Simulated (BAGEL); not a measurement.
**PF3 (phosphorus trifluoride) at HF/6-311+G(d,p) (density fitting with qzvpp-jkfit)**

What is the electronic atomisation energy of PF3 (phosphorus trifluoride) at HF/6-311+G** (density fitting with qzvpp-jkfit)? 

The results are computed with BAGEL 1.2.2.

8 further runs of the same task are left out: 2 that didn't finish, 6 set aside as unsound or not needed.

**What was measured.**

From NIST CCCBDB, for the gas: dipole moment 1.03 D.

The runs below are set against these values where they give the same quantity.

## Step 1: The system as given

PF3 has 4 atoms, charge 0, and is taken as a singlet. SMILES: `FP(F)F`. Geometry: relaxed at PBE0-D4/def2-TZVP.

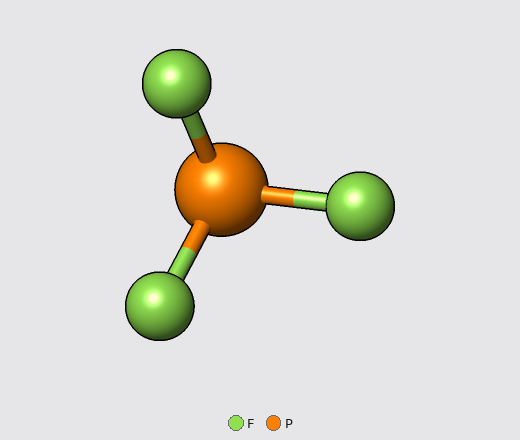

Viewed from a chosen angle; fluorine green, phosphorus orange.

## Step 2: The energy at HF/6-311+G(d,p) (density fitting with qzvpp-jkfit)

input.json

```json
{ "bagel": [

{
  "title": "molecule",
  "basis": "6-311+gss.json",
  "df_basis": "qzvpp-jkfit",
  "angstrom": true,
  "geometry": [
    { "atom": "F", "xyz": [    0.834400,   -0.663200,    0.874500 ] },
    { "atom": "P", "xyz": [   -0.297500,    0.314600,    0.392300 ] },
    { "atom": "F", "xyz": [   -1.061900,   -0.696500,   -0.536900 ] },
    { "atom": "F", "xyz": [    0.525000,    1.045200,   -0.730000 ] }
  ]
},
{ "title": "hf" },
{ "title": "print", "file": "orbitals.molden", "orbitals": true }

]}
```

The basis set 6-311+G** is read from a file made from the Basis Set Exchange's data (not shown).

The run is started by

```
$ BAGEL_NUM_THREADS=1 BAGEL input.json > input.out
```

What it wrote:

```text
* using 1 threads per process

  ===============================================================
  ===============================================================

  *** Geometry ***

  { "atom" : "F", "xyz" : [      1.576787,     -1.253266,      1.652565 ] },
  { "atom" : "P", "xyz" : [     -0.562194,      0.594508,      0.741340 ] },
  { "atom" : "F", "xyz" : [     -2.006700,     -1.316194,     -1.014594 ] },
  { "atom" : "F", "xyz" : [      0.992106,      1.975142,     -1.379500 ] },

  Number of auxiliary basis functions:      359

  Since a DF basis is specified, we compute 2- and 3-index integrals:
    o Being stored without compression. Storage requirement is 0.026 GB

  Number of basis functions:       96
  Number of electrons      :       42

    * METHOD: MOLECULE                             0.28

  *** RHF ***

  === Nuclear Repulsion ===
   190.7620925007

      * DIIS with orbital gradients will be used.

  === RHF iteration (6-311+gss.json) ===
      0       -638.79131720          0.03744663           0.11
      1       -639.03199765          0.02808054           0.11
      2       -639.22676591          0.00177377           0.10
      3       -639.22962588          0.00037872           0.13
      4       -639.22980402          0.00013268           0.09
      5       -639.22982257          0.00002494           0.09
      6       -639.22982304          0.00000475           0.09
      7       -639.22982306          0.00000089           0.09
      8       -639.22982306          0.00000040           0.09
      9       -639.22982306          0.00000008           0.09
     10       -639.22982306          0.00000004           0.09
     11       -639.22982306          0.00000001           0.09
    * SCF iteration converged.

    * Permanent dipole moment:
           (    0.331030,    -0.350202,    -0.436764) a.u.

    * METHOD: HF                                   1.42

    * METHOD: PRINT                                0.04

  ===============================================================
```

Wall time 2.1 s (1 thread of Intel Xeon Platinum 8259CL at 2.50GHz (Skylake/Cascade Lake), shared host); peak memory 0.099 GiB.

## Step 3: The F atom, same level

input.json

```json
{ "bagel": [

{
  "title": "molecule",
  "basis": "6-311+gss.json",
  "df_basis": "qzvpp-jkfit",
  "angstrom": "true",
  "geometry": [
    { "atom": "F", "xyz": [    0.000000,    0.000000,    0.000000 ] }
  ]
},
{ "title": "uhf", "nopen": 1 },
{ "title": "print", "file": "orbitals.molden", "orbitals": "true" }

]}
```

The basis set 6-311+G** is read from a file made from the Basis Set Exchange's data (not shown).

Run the same way, it converges to -99.39989 Eh (log not shown).

## Step 4: The P atom, same level

calc.json

```json
{ "bagel" : [

{
  "title" : "molecule",
  "basis" : "6-311+gss.json",
  "df_basis" : "qzvpp-jkfit",
  "angstrom" : true,
  "geometry" : [
    { "atom" : "P", "xyz" : [    0.000000,    0.000000,    0.000000 ] }
  ]
},
{ "title" : "uhf", "nopen" : 3 },
{ "title" : "print", "file" : "orbitals.molden", "orbitals" : true }

]}
```

The basis set 6-311+G** is read from a file made from the Basis Set Exchange's data (not shown).

The run is started by

```
$ BAGEL_NUM_THREADS=1 BAGEL calc.json > calc.out
```

What it wrote:

```text
* using 1 threads per process

  ===============================================================
  ===============================================================

  *** Geometry ***

  { "atom" : "P", "xyz" : [      0.000000,      0.000000,      0.000000 ] },

  Number of auxiliary basis functions:      128

  Since a DF basis is specified, we compute 2- and 3-index integrals:
    o Being stored without compression. Storage requirement is 0.001 GB

  Number of basis functions:       30
  Number of electrons      :       15

    * METHOD: MOLECULE                             0.04

  *** Open-shell HF ***

  === Nuclear Repulsion ===
     0.0000000000

      * DIIS with orbital gradients will be used.

  === UHF iteration (6-311+gss.json) ===
      0       -340.69449290          0.01148064           0.00
      1       -340.70746701          0.00342548           0.00
      2       -340.70895825          0.00129705           0.00
      3       -340.70922243          0.00013130           0.00
      4       -340.70922631          0.00003149           0.01
      5       -340.70922715          0.00000684           0.00
      6       -340.70922720          0.00000061           0.01
      7       -340.70922720          0.00000011           0.01
      8       -340.70922720          0.00000001           0.01
      9       -340.70922720          0.00000000           0.01
    * SCF iteration converged.

    * S^2 (UHF) is 3.7505

    * Permanent dipole moment:
           (   -0.000000,    -0.000000,    -0.000000) a.u.

    * METHOD: UHF                                  0.10

    * METHOD: PRINT                                0.00

  ===============================================================
```

It took 0.4 s on 1 thread of Intel Xeon Platinum 8259CL at 2.50GHz (Skylake/Cascade Lake), shared host; peak memory 0.081 GiB.

## Step 5: Results

Level: HF/6-311+G** (density fitting with qzvpp-jkfit).

| quantity | value |
| --- | --- |
| molecule: total energy | -639.22982 Eh |
| molecule: dipole moment | 1.65 D |
| molecule: HOMO energy | -12.94 eV |
| molecule: LUMO energy | 1.69 eV |
| molecule: HOMO–LUMO gap | 14.63 eV |
| F atom: total energy | -99.39989 Eh |
| F atom: dipole moment | 0.00 D |
| F atom: ⟨S²⟩ | 0.753 |
| P atom: total energy | -340.70923 Eh |
| P atom: dipole moment | 0.00 D |
| P atom: ⟨S²⟩ | 3.751 |
| electronic atomisation energy | 8.732 eV |

**Reading.** Taking the molecule apart into free atoms costs 8.73 eV (201 kcal/mol), before zero-point energy and without spin-orbit coupling. Hartree–Fock lacks the correlation of the bonding pairs, which as a rule makes this value much too low; in minimal bases other errors can mask that. At HF/6-311+G**: Experiment gives 1.03 D for the dipole moment (NIST CCCBDB), so the computed value is 0.62 D (60 %) too high.
